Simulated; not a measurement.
# CsCaF3 (Pm-3m): Ca_Cs, q = 0

Aim: the structure, spin and electronic states of Ca_Cs in CsCaF3 (Pm-3m) with charge 0. The model is a cell of 60 host atoms with 1 Cs taken out and 1 Ca put in.

Calculated with an electronic-structure code; plane-wave PAW DFT, PBEsol; relaxation and single points of a defect supercell.

### 1. The starting structure

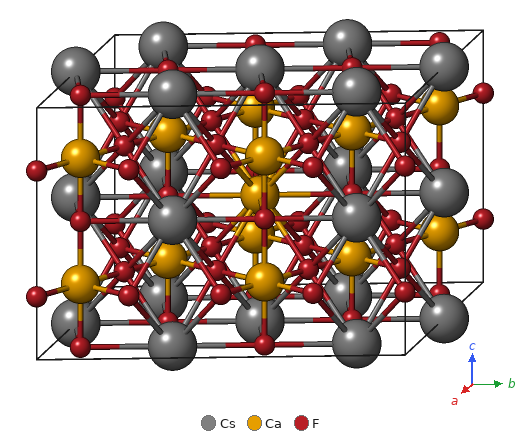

The cell as given, slightly off an axis (caesium grey, calcium orange, fluorine red). Some periodic images of atoms are drawn too.

The cell holds 60 atoms: 11 Cs, 13 Ca and 36 F. Cell: a = 10.048 Å, b = 12.710 Å, c = 8.987 Å, α = 90.0°, β = 90.0°, γ = 108.4°. It derives from CsCaF3 (space group Pm-3m). Nearest the centre at fractional (0.667, 0.667, 0.500): Ca48 at 0.00 Å, F42 at 3.18 Å, F57 at 3.18 Å, F58 at 3.18 Å, F39 at 3.18 Å, F54 at 3.18 Å, F30 at 3.18 Å, F38 at 3.18 Å.

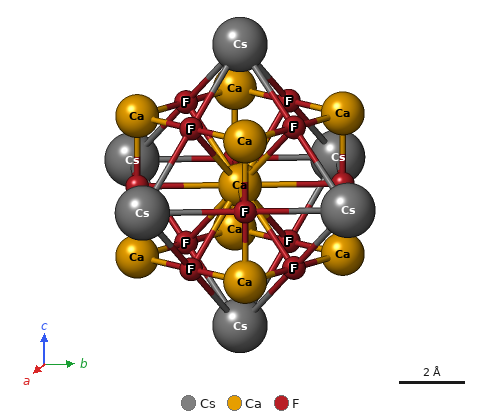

The atoms within 5 Å of the centre.

The host's dielectric constants go in as inputs: 2.41 for the electrons alone, 9.75 with the ions, from a response run on this crystal (DFPT, PBEsol) at that run's own cell.

The cell's shortest repeat is 9.0 Å.

The run is spin-polarised, with the moment locked to 1 μB.

### 2. Relaxing the atoms, PBEsol

Each atom starts 0.05 Å or so off its site in a random direction: a symmetric start keeps its symmetry, and would miss off-centre moves and Jahn–Teller distortions. Forces are taken at one point at (¼, ¼, ¼). The electron count is odd, so at least one spin is unpaired; this run locks the moment at 1 μB.

Contents of q0_M1.relax/input.yaml:

```yaml
crystal:
  lattice:
    - [8.98746522, 4.49373261, 0.0]
    - [-8.98746522, 8.98746522, 0.0]
    - [0.0, 0.0, 8.98746522]
  atoms:
    - { symbol: Cs, position: [0.0, 0.0, 0.0] }
    - { symbol: Cs, position: [0.33333333, 0.33333333, 0.0] }
    - { symbol: Cs, position: [0.66666667, 0.16666667, 0.0] }
    - { symbol: Ca, position: [0.0, 0.25, 0.25] }
    - { symbol: Ca, position: [0.33333333, 0.08333333, 0.25] }
    - { symbol: Ca, position: [0.66666667, 0.41666667, 0.25] }
    - { symbol: F, position: [0.16666667, 0.16666667, 0.25] }
    - { symbol: F, position: [0.5, 0.0, 0.25] }
    - { symbol: F, position: [0.83333333, 0.33333333, 0.25] }
    - { symbol: F, position: [0.16666667, 0.41666667, 0.25] }
    - { symbol: F, position: [0.5, 0.25, 0.25] }
    - { symbol: F, position: [0.83333333, 0.08333333, 0.25] }
    - { symbol: F, position: [0.0, 0.25, 0.0] }
    - { symbol: F, position: [0.33333333, 0.08333333, 0.0] }
    - { symbol: F, position: [0.66666667, 0.41666667, 0.0] }
    - { symbol: Cs, position: [0.0, 0.0, 0.5] }
    - { symbol: Cs, position: [0.33333333, 0.33333333, 0.5] }
    - { symbol: Cs, position: [0.66666667, 0.16666667, 0.5] }
    - { symbol: Ca, position: [0.0, 0.25, 0.75] }
    - { symbol: Ca, position: [0.33333333, 0.08333333, 0.75] }
    - { symbol: Ca, position: [0.66666667, 0.41666667, 0.75] }
    - { symbol: F, position: [0.16666667, 0.16666667, 0.75] }
    - { symbol: F, position: [0.5, 0.0, 0.75] }
    - { symbol: F, position: [0.83333333, 0.33333333, 0.75] }
    - { symbol: F, position: [0.16666667, 0.41666667, 0.75] }
    - { symbol: F, position: [0.5, 0.25, 0.75] }
    - { symbol: F, position: [0.83333333, 0.08333333, 0.75] }
    - { symbol: F, position: [0.0, 0.25, 0.5] }
    - { symbol: F, position: [0.33333333, 0.08333333, 0.5] }
    - { symbol: F, position: [0.66666667, 0.41666667, 0.5] }
    - { symbol: Cs, position: [0.0, 0.5, 0.0] }
    - { symbol: Cs, position: [0.33333333, 0.83333333, 0.0] }
    - { symbol: Cs, position: [0.66666667, 0.66666667, 0.0] }
    - { symbol: Ca, position: [0.0, 0.75, 0.25] }
    - { symbol: Ca, position: [0.33333333, 0.58333333, 0.25] }
    - { symbol: Ca, position: [0.66666667, 0.91666667, 0.25] }
    - { symbol: F, position: [0.16666667, 0.66666667, 0.25] }
    - { symbol: F, position: [0.5, 0.5, 0.25] }
    - { symbol: F, position: [0.83333333, 0.83333333, 0.25] }
    - { symbol: F, position: [0.16666667, 0.91666667, 0.25] }
    - { symbol: F, position: [0.5, 0.75, 0.25] }
    - { symbol: F, position: [0.83333333, 0.58333333, 0.25] }
    - { symbol: F, position: [0.0, 0.75, 0.0] }
    - { symbol: F, position: [0.33333333, 0.58333333, 0.0] }
    - { symbol: F, position: [0.66666667, 0.91666667, 0.0] }
    - { symbol: Cs, position: [0.0, 0.5, 0.5] }
    - { symbol: Cs, position: [0.33333333, 0.83333333, 0.5] }
    - { symbol: Ca, position: [0.66666667, 0.66666667, 0.5] }
    - { symbol: Ca, position: [0.0, 0.75, 0.75] }
    - { symbol: Ca, position: [0.33333333, 0.58333333, 0.75] }
    - { symbol: Ca, position: [0.66666667, 0.91666667, 0.75] }
    - { symbol: F, position: [0.16666667, 0.66666667, 0.75] }
    - { symbol: F, position: [0.5, 0.5, 0.75] }
    - { symbol: F, position: [0.83333333, 0.83333333, 0.75] }
    - { symbol: F, position: [0.16666667, 0.91666667, 0.75] }
    - { symbol: F, position: [0.5, 0.75, 0.75] }
    - { symbol: F, position: [0.83333333, 0.58333333, 0.75] }
    - { symbol: F, position: [0.0, 0.75, 0.5] }
    - { symbol: F, position: [0.33333333, 0.58333333, 0.5] }
    - { symbol: F, position: [0.66666667, 0.91666667, 0.5] }
  host:
    repeats: [1, 2, 2]
    atoms:
      - { symbol: Cs, position: [0.0, 0.0, 0.0] }
      - { symbol: Cs, position: [0.33333333, 0.66666667, 0.0] }
      # ... 13 more atoms of the perfect host
basis:
  ecutwfc: 420
  xc_grid: 2
hamiltonian:
  xc: pbesol
kpoints:
  mp_grid: { grid: [1, 1, 1], shift: [0.25, 0.25, 0.25] }
magnetization:
  spin_polarized: true
  initial_magnetization: 1
  spin_locking: { lock_magnetization: hard }
scf:
  occupations: { method: fixed }
  max_iter: 100
output:
  forces: true
  charged_corrections:
    epsilon: 2.41
    static_epsilon: 9.75
    defect_position: [0.666667, 0.666667, 0.5]
relax:
  f_tol: 0.02
  max_steps: 80
  random_displacement: { amplitude: 0.05, seed: 3598 }
checkpoint:
  write: "../q0_M1.relax.run"
  compress: false
  write_wavefunctions: true
  write_every: 100000
```

Launch:

```bash
$ dft run input.yaml --threads 4 --pin off --max-ram 7536MiB --backend cpu --events-out ev --progress --plain --runs-dir out
```

Numbers of over 12 decimals in the logs are rounded to 6 here.

Output:

```text
[... repeated set-up lines and file paths are left out, and long positions are rounded to six places ...]
Engine: dft, aarch64-unknown-linux-gnu
Pseudopotentials: kind: paw
Pseudopotential: Cs, paw, valence charge 9, recommended cutoff 420 eV (normal), Cs.paw
Pseudopotential: Ca, paw, valence charge 10, recommended cutoff 420 eV (normal), Ca.paw
Pseudopotential: F, paw, valence charge 7, recommended cutoff 420 eV (normal), F.paw
Functional definition: PBEsol
  exchange = pbesol_x
  correlation = pbesol_c
Crystal: 60 atoms, lattice volume = 1088.937 Å³
Basis set: ecut = 420 eV, 21293 PW (Γ), exchange–correlation on 144×180×128 points (8 copies of the dense FFT grid, shifted against one another)
Bands: 301, of which v1, the nominal top of the filled ones, is band 241 counted from 1 (240 counted from 0)
Symmetry: 1 space group operations
k-points: 1
Non-local potential: Cs, projectors of the file, l = 0: 3, l = 1: 2, l = 2: 2, l = 3: 2
Non-local potential: Ca, projectors of the file, l = 0: 3, l = 1: 2, l = 2: 2
Non-local potential: F, projectors of the file, l = 0: 2, l = 1: 2, l = 2: 1
PAW form: soft (Blöchl's): semilocal exchange-correlation on the pseudo side does not see the compensation charge
PAW frozen core: Cs, regenerated for the run's functional, and the local potential with it (the file was generated under x = pbe(κ = 0.804, μ = 0.219515), c = pbe(β = 0.066725))
PAW frozen core: Ca, regenerated for the run's functional, and the local potential with it (the file was generated under x = pbe(κ = 0.804, μ = 0.219515), c = pbe(β = 0.066725))
PAW frozen core: F, regenerated for the run's functional, and the local potential with it (the file was generated under x = pbe(κ = 0.804, μ = 0.219515), c = pbe(β = 0.066725))
PAW one-centre angular grid: Cs, 194 points (default); XC on 64 Gauss nodes
PAW one-centre angular grid: Ca, 110 points (default); XC on 64 Gauss nodes
PAW one-centre angular grid: F, 110 points (default); XC on 64 Gauss nodes
Initial density: superposition of atomic densities (chi_scale 0.1, normalization cell, long waves kept (reshape's long-wave potential 0.07 eV rms))
Starting moments: Σ|m| = 1 μB on 60 of 60 sites
Initial wavefunctions: pseudopotential atomic-orbital guess
Functional: x = pbesol(κ = 0.804, μ = 0.123457), c = pbesol(β = 0.046)
SCF iter   1: F=—  HF=-113768.005360 eV  |F-HF|=—  |Δ(HF+E_count)|=         —  Δρ=9.70e-2 (↑9.70e-2 ↓9.43e-2)  dr2=3.63e2  dr2_m=4.23e-1  M=1.000 μB ∫|m|=1.097 μB  β_m=0.30  ethr=3.10e-3  ⟨swp⟩=8.0  Hψ=2024  notcnv=0  defer=112
preconditioner: auto → Resta (q_TF=auto, 2.381 Å⁻¹)  ε∞=5.8  [insulator: Δε(μ)=0.010 eV  Ē_g=8.667 eV  n_scr=252 (ndim 8)  ℏωp=18.9 eV  f_vac=0.000  ε∞_Penn≈5.8]
spin=Collinear: Resta preconditioning applied to the charge; magnetization (m = ρ↑ − ρ↓) channel mixes plain (no charge-response kernel on spin).
SCF iter   2: F=—  HF=-113692.928557 eV  |F-HF|=—  |Δ(HF+E_count)|=    7.51e1  Δρ=2.07e-2 (↑2.07e-2 ↓2.07e-2)  dr2=2.95e1  dr2_m=4.11e-2  M=1.000 μB ∫|m|=1.018 μB  β_m=0.34  ethr=3.10e-3  ⟨swp⟩=4.5  Hψ=1378  notcnv=0  defer=117
SCF iter   3: F=—  HF=-113686.533313 eV  |F-HF|=—  |Δ(HF+E_count)|=    6.40e0  Δρ=1.20e-2 (↑1.15e-2 ↓1.20e-2)  dr2=9.82e0  dr2_m=2.08e-2  M=1.000 μB ∫|m|=1.016 μB  β_m=0.66  ethr=3.10e-3  ⟨swp⟩=2.0  Hψ=873  notcnv=0  defer=111
SCF iter   4: F=—  HF=-113683.469438 eV  |F-HF|=—  |Δ(HF+E_count)|=    3.06e0  Δρ=4.94e-3 (↑4.87e-3 ↓4.94e-3)  dr2=7.07e-1  dr2_m=2.07e-3  M=1.000 μB ∫|m|=1.023 μB  β_m=0.66  ethr=2.04e-3  ⟨swp⟩=3.5  Hψ=1150  notcnv=0  defer=115
SCF iter   5: F=—  HF=-113683.414273 eV  |F-HF|=—  |Δ(HF+E_count)|=   5.52e-2  Δρ=2.14e-3 (↑2.14e-3 ↓2.07e-3)  dr2=1.49e-1  dr2_m=7.80e-4  M=1.000 μB ∫|m|=1.017 μB  β_m=0.68  ethr=1.47e-4  ⟨swp⟩=3.0  Hψ=1015  notcnv=0  defer=117
SCF iter   6: F=—  HF=-113683.425039 eV  |F-HF|=—  |Δ(HF+E_count)|=   1.08e-2  Δρ=5.73e-4 (↑5.73e-4 ↓5.18e-4)  dr2=1.52e-2  dr2_m=1.87e-4  M=1.000 μB ∫|m|=1.017 μB  β_m=0.80  ethr=3.09e-5  ⟨swp⟩=4.0  Hψ=976  notcnv=0  defer=117
SCF iter   7: F=—  HF=-113683.434676 eV  |F-HF|=—  |Δ(HF+E_count)|=   9.64e-3  Δρ=2.19e-4 (↑2.19e-4 ↓1.44e-4)  dr2=1.84e-3  dr2_m=7.42e-5  M=1.000 μB ∫|m|=1.017 μB  β_m=0.89  ethr=3.16e-6  ⟨swp⟩=4.0  Hψ=1018  notcnv=0  defer=117
SCF iter   8: F=—  HF=-113683.437772 eV  |F-HF|=—  |Δ(HF+E_count)|=   3.10e-3  Δρ=1.38e-4 (↑1.38e-4 ↓6.98e-5)  dr2=6.19e-4  dr2_m=2.67e-5  M=1.000 μB ∫|m|=1.017 μB  β_m=0.94  ethr=3.83e-7  ⟨swp⟩=3.0  Hψ=1036  notcnv=0  defer=117
SCF iter   9: F=—  HF=-113683.437957 eV  |F-HF|=—  |Δ(HF+E_count)|=   1.85e-4  Δρ=1.31e-4 (↑1.31e-4 ↓1.20e-4)  dr2=4.95e-4  dr2_m=5.00e-6  M=1.000 μB ∫|m|=1.016 μB  β_m=0.83  ethr=1.29e-7  ⟨swp⟩=2.5  Hψ=979  notcnv=0  defer=117
SCF iter  10: F=—  HF=-113683.437859 eV  |F-HF|=—  |Δ(HF+E_count)|=   9.84e-5  Δρ=3.32e-5 (↑3.32e-5 ↓3.06e-5)  dr2=5.54e-5  dr2_m=8.90e-7  M=1.000 μB ∫|m|=1.016 μB  β_m=0.91  ethr=1.03e-7  ⟨swp⟩=2.5  Hψ=979  notcnv=0  defer=117
SCF iter  11: F=—  HF=-113683.437871 eV  |F-HF|=—  |Δ(HF+E_count)|=   1.20e-5  Δρ=1.91e-5 (↑1.91e-5 ↓1.47e-5)  dr2=1.07e-5  dr2_m=3.85e-7  M=1.000 μB ∫|m|=1.016 μB  β_m=0.94  ethr=2.08e-9  ⟨swp⟩=4.0  Hψ=1575  notcnv=0
SCF iter  12: F=—  HF=-113683.437873 eV  |F-HF|=—  |Δ(HF+E_count)|=   2.15e-6  Δρ=1.32e-5 (↑1.32e-5 ↓1.20e-5)  dr2=4.91e-6  dr2_m=6.19e-8  M=1.000 μB ∫|m|=1.016 μB  β_m=0.90  ethr=2.08e-9  ⟨swp⟩=3.5  Hψ=1573  notcnv=0
SCF iter  13: F=-113683.437872 eV  HF=-113683.437873 eV  |F-HF|=2.55e-7  |Δ(HF+E_count)|=   3.93e-7  Δρ=3.87e-6 (↑3.87e-6 ↓3.67e-6)  dr2=5.43e-7  dr2_m=5.82e-9  M=1.000 μB ∫|m|=1.016 μB  ethr=1.02e-9  ⟨swp⟩=3.5  Hψ=1522  notcnv=0
SCF 1 converged in 13 iterations: F = -113683.437872 eV  dr2 = 5.43e-7
  greatest PAW one-centre occupation: 0.997 electrons in one spin orbital (limit 2), on the Ca atom at site 47 (counted from 0), in its partial waves of l = 0
relax step   1: F+E_penalty+E_count = -113683.43787226 eV  Δ(F+E_penalty+E_count) = +0.000e0 eV  max|allowed force component| = 7.122e-1 eV/Å  Δτ_max = 0.0000 Å  (13 SCF iters, dr2 threshold 1.00e-5 eV, accepted)
[... the SCF cycles and remarks between the steps are left out from here to the last step ...]
relax step   2: F+E_penalty+E_count = -113683.65600703 eV  Δ(F+E_penalty+E_count) = -2.181e-1 eV  max|allowed force component| = 3.031e-1 eV/Å  Δτ_max = 0.1887 Å  (8 SCF iters, dr2 threshold 3.17e-5 eV, accepted)
relax step   3: F+E_penalty+E_count = -113683.96650320 eV  Δ(F+E_penalty+E_count) = -3.105e-1 eV  max|allowed force component| = 3.188e-1 eV/Å  Δτ_max = 0.2000 Å  (10 SCF iters, dr2 threshold 5.74e-6 eV, accepted)
relax step   4: F+E_penalty+E_count = -113684.20760806 eV  Δ(F+E_penalty+E_count) = -2.411e-1 eV  max|allowed force component| = 3.776e-1 eV/Å  Δτ_max = 0.1985 Å  (9 SCF iters, dr2 threshold 1.84e-5 eV, accepted)
relax step   5: F+E_penalty+E_count = -113684.42486014 eV  Δ(F+E_penalty+E_count) = -2.173e-1 eV  max|allowed force component| = 3.068e-1 eV/Å  Δτ_max = 0.1956 Å  (7 SCF iters, dr2 threshold 1.00e-4 eV, accepted)
relax step   6: F+E_penalty+E_count = -113684.68440923 eV  Δ(F+E_penalty+E_count) = -2.595e-1 eV  max|allowed force component| = 4.521e-1 eV/Å  Δτ_max = 0.2000 Å  (7 SCF iters, dr2 threshold 6.22e-5 eV, accepted)
relax step   7: F+E_penalty+E_count = -113684.82313014 eV  Δ(F+E_penalty+E_count) = -1.387e-1 eV  max|allowed force component| = 5.564e-1 eV/Å  Δτ_max = 0.1927 Å  (6 SCF iters, dr2 threshold 1.00e-4 eV, accepted)
relax step   8: F+E_penalty+E_count = -113684.86668877 eV  Δ(F+E_penalty+E_count) = -4.356e-2 eV  max|allowed force component| = 2.683e-1 eV/Å  Δτ_max = 0.2000 Å  (6 SCF iters, dr2 threshold 1.00e-4 eV, accepted)
relax step   9: F+E_penalty+E_count = -113684.90910984 eV  Δ(F+E_penalty+E_count) = -4.242e-2 eV  max|allowed force component| = 4.064e-2 eV/Å  Δτ_max = 0.2000 Å  (7 SCF iters, dr2 threshold 1.67e-5 eV, accepted)
relax step  10: F+E_penalty+E_count = -113684.91670210 eV  Δ(F+E_penalty+E_count) = -7.592e-3 eV  max|allowed force component| = 1.908e-2 eV/Å  Δτ_max = 0.1054 Å  (9 SCF iters, accepted)
relax step  11: F+E_penalty+E_count = -113684.91666533 eV  Δ(F+E_penalty+E_count) = +3.676e-5 eV  max|allowed force component| = 3.254e-2 eV/Å  Δτ_max = 0.0515 Å  (8 SCF iters, rejected (line search))
SCF iter   1: F=—  HF=-113684.917930 eV  |F-HF|=—  |Δ(HF+E_count)|=         —  Δρ=4.91e-4 (↑4.91e-4 ↓4.73e-4)  dr2=6.81e-3  dr2_m=2.80e-5  M=1.000 μB ∫|m|=1.014 μB  β_m=0.30  ethr=1.24e-5  ⟨swp⟩=6.0  Hψ=1301  notcnv=0  defer=117
SCF iter   2: F=—  HF=-113684.916455 eV  |F-HF|=—  |Δ(HF+E_count)|=   1.48e-3  Δρ=3.26e-4 (↑3.26e-4 ↓3.11e-4)  dr2=3.03e-3  dr2_m=1.37e-5  M=1.000 μB ∫|m|=1.014 μB  β_m=0.58  ethr=1.42e-6  ⟨swp⟩=2.0  Hψ=1029  notcnv=0  defer=117
SCF iter   3: F=—  HF=-113684.915367 eV  |F-HF|=—  |Δ(HF+E_count)|=   1.09e-3  Δρ=4.31e-5 (↑4.30e-5 ↓4.31e-5)  dr2=5.65e-5  dr2_m=3.05e-7  M=1.000 μB ∫|m|=1.014 μB  β_m=0.67  ethr=6.30e-7  ⟨swp⟩=2.0  Hψ=964  notcnv=0  defer=117
SCF iter   4: F=—  HF=-113684.917410 eV  |F-HF|=—  |Δ(HF+E_count)|=   2.04e-3  Δρ=2.18e-5 (↑2.18e-5 ↓2.16e-5)  dr2=1.52e-5  dr2_m=4.02e-8  M=1.000 μB ∫|m|=1.014 μB  β_m=0.64  ethr=1.18e-8  ⟨swp⟩=2.0  Hψ=972  notcnv=0  defer=113
SCF iter   5: F=—  HF=-113684.917407 eV  |F-HF|=—  |Δ(HF+E_count)|=   3.35e-6  Δρ=5.23e-6 (↑4.93e-6 ↓5.23e-6)  dr2=1.91e-6  dr2_m=1.44e-8  M=1.000 μB ∫|m|=1.014 μB  β_m=0.81  ethr=3.16e-9  ⟨swp⟩=2.0  Hψ=946  notcnv=0  defer=114
SCF iter   6: F=—  HF=-113684.917407 eV  |F-HF|=—  |Δ(HF+E_count)|=   3.17e-7  Δρ=1.81e-6 (↑1.75e-6 ↓1.81e-6)  dr2=1.07e-7  dr2_m=2.50e-9  M=1.000 μB ∫|m|=1.014 μB  β_m=0.91  ethr=3.96e-10  ⟨swp⟩=2.5  Hψ=974  notcnv=0  defer=114
SCF iter   7: F=-113684.917407 eV  HF=-113684.917407 eV  |F-HF|=9.82e-9  |Δ(HF+E_count)|=   2.20e-8  Δρ=8.26e-7 (↑8.26e-7 ↓8.04e-7)  dr2=2.11e-8  dr2_m=2.92e-10  M=1.000 μB ∫|m|=1.014 μB  ethr=2.08e-11  ⟨swp⟩=3.5  Hψ=1573  notcnv=0
SCF 12 converged in 7 iterations: F = -113684.917407 eV  dr2 = 2.11e-8
relax step  12: F+E_penalty+E_count = -113684.91740682 eV  Δ(F+E_penalty+E_count) = -7.047e-4 eV  max|allowed force component| = 9.432e-3 eV/Å  Δτ_max = 0.0246 Å  (7 SCF iters, accepted)
NSCF: frozen V_eff on 1 k-points
the band table was solved once a step of the walk had ended and its energy, with any forces and stress, was formed, with the checks that follow a solve (2654 applications of the Hamiltonian). They found nothing against the state; [...]
SCF converged after 7 iterations
Stability checked in part: among states of this total moment the steps that led to this state did not find it unstable. No probe was made; neither looks for a lower state of another moment (fixed_total_moment; see scf.lower_state_search)
Magnetization: 1.0000 μB (241.0000 up, 240.0000 down)
Absolute magnetization: 1.0160 μB (∫|ρ↑−ρ↓|, with the PAW one-centre terms)
Spin contamination: 0.0007 ħ² per cell (⟨S²⟩ above its minimum at these occupations)
Per-site moments (μB) at R_I (Å): [(0.00064124, 1.265137), (0.000591949, 1.267875), (0.000123312, 1.258954), [... 57 left out ...]
Free energy (F): -113684.917407 eV
Harris-Foulkes:  -113684.917407 eV  (|F-HF|=9.82e-9)
Internal energy: -113684.917407 eV  (E = F + TS)
E sigma→0 (E₀):  -113684.917407 eV
Fermi energy:    8.727108 (↑ 8.727108, ↓ 2.729348) eV
--- Per-component energies (eV) ---
  E_band       = -3149.839754
  E_kinetic    = 12641.599501
  E_local      = -35271.004702  (includes V_loc(G=0)·N_el)
  E_nonlocal   = 3836.626028
  E_hartree    = 13195.445849
  E_xc         = -6531.810962
  E_vxc        = -7299.415688  (∫ρ·V_xc dr)
  E_paw        = -72666.709558  (= ΣΔE_a)
  E_vpaw       = -3448.607255  (= ΣTr[D̂ρ^β])
  E_aug_tail   = 0.073051  (compensation charges beyond the density's cutoff)
  E_ewald      = -28893.794635
  E_core_change = 4.658022  (= ΣΔE_core)
  E_smearing   = -0.000000  (= −TS)
  E_closure    = 0.000000  (closes the sum)
  Σ components = -113684.917407   (vs F -113684.917407, Δ=0.00e0)
--- Forces (eV/Å), atoms counted from 1 ---
  atom   1  Cs     0.00058304    -0.00094768    -0.00040038
  atom   2  Cs    -0.00042528     0.00279584     0.00026514
  [... 27 atoms left out ...]
  atom  30  F     -0.00110753    -0.00719881    -0.00229729
  [... 7 atoms left out ...]
  atom  38  F      0.00014505    -0.00116935    -0.00029955
  atom  39  F      0.00136822     0.00026469    -0.00036043
  [... 2 atoms left out ...]
  atom  42  F     -0.00222308     0.00191971    -0.00194888
  [... 5 atoms left out ...]
  atom  48  Ca     0.00943206    -0.00110033     0.00543353
  [... 4 atoms left out ...]
  atom  53  F      0.00020341     0.00022435    -0.00040322
  atom  54  F     -0.00035897     0.00110450     0.00194075
  [... 2 atoms left out ...]
  atom  57  F     -0.00123039     0.00250151     0.00240882
  atom  58  F     -0.00174260     0.00097319    -0.00108515
  [... 1 atom left out ...]
  atom  60  F      0.00038177     0.00191593     0.00124587
  max |Σ_I F_I| component: 6.11e-5 eV/Å
--- Band table (eV) ---
  k-point 0 ↑: bands = ["-33.8404", "-33.0502", "-33.0468", "-33.0202", [... 293 left out ...] "12.3407", "12.3659", "12.4109", "12.4479"]
  k-point 0 ↓: bands = ["-33.7631", "-33.0497", "-33.0463", "-33.0196", [... 293 left out ...] "12.3606", "12.3904", "12.4340", "12.4687"]
--- Relaxed structure (12 steps of the walk, 11 accepted, 0 SCFs on fresh bases) ---
  F+E_penalty+E_count = -113684.91740682 eV   max|allowed force component| = 9.432e-3 eV/Å
  atoms:
    - { symbol: Cs, position: [-0.003155, 0.002252, 4.568180277962416e-5] }
    - { symbol: Cs, position: [0.328782, 0.333252, -4.044266262764162e-6] }
    [... 27 atoms left out ...]
    - { symbol: F, position: [0.667065, 0.442946, 0.499988] }
    [... 7 atoms left out ...]
    - { symbol: F, position: [0.496822, 0.493518, 0.240137] }
    - { symbol: F, position: [0.841737, 0.837915, 0.240729] }
    [... 2 atoms left out ...]
    - { symbol: F, position: [0.816764, 0.591053, 0.279002] }
    [... 5 atoms left out ...]
    - { symbol: Ca, position: [0.734500, 0.632363, 0.499767] }
    [... 4 atoms left out ...]
    - { symbol: F, position: [0.496440, 0.493154, 0.760219] }
    - { symbol: F, position: [0.841933, 0.838070, 0.759257] }
    [... 2 atoms left out ...]
    - { symbol: F, position: [0.816617, 0.591138, 0.720711] }
    - { symbol: F, position: [-0.035820, 0.739211, 0.499990] }
    [... 1 atom left out ...]
    - { symbol: F, position: [0.669693, 0.940837, 0.499957] }
```

It took 5.8 min on 4 threads of Arm Neoverse V2, shared host; peak memory 3.5 GiB.

[end of part 1 of 3]

[Logs are printed without paths, hosts, clocks, repeated set-up lines and the standing remarks that a program may print on its own settings, such as how far it seeks lower states.]

[Hosts, paths, dates, database ids (printed as entryN), source tags and the programs' standing remarks are cut or masked in the printed files.]

[A defect's name tells the site on which it was built; relaxed atoms can leave that site.]

[For some hosts the program warned that the k-mesh of the response run may be too coarse for force constants and the static dielectric constant; such warnings are not shown here.]
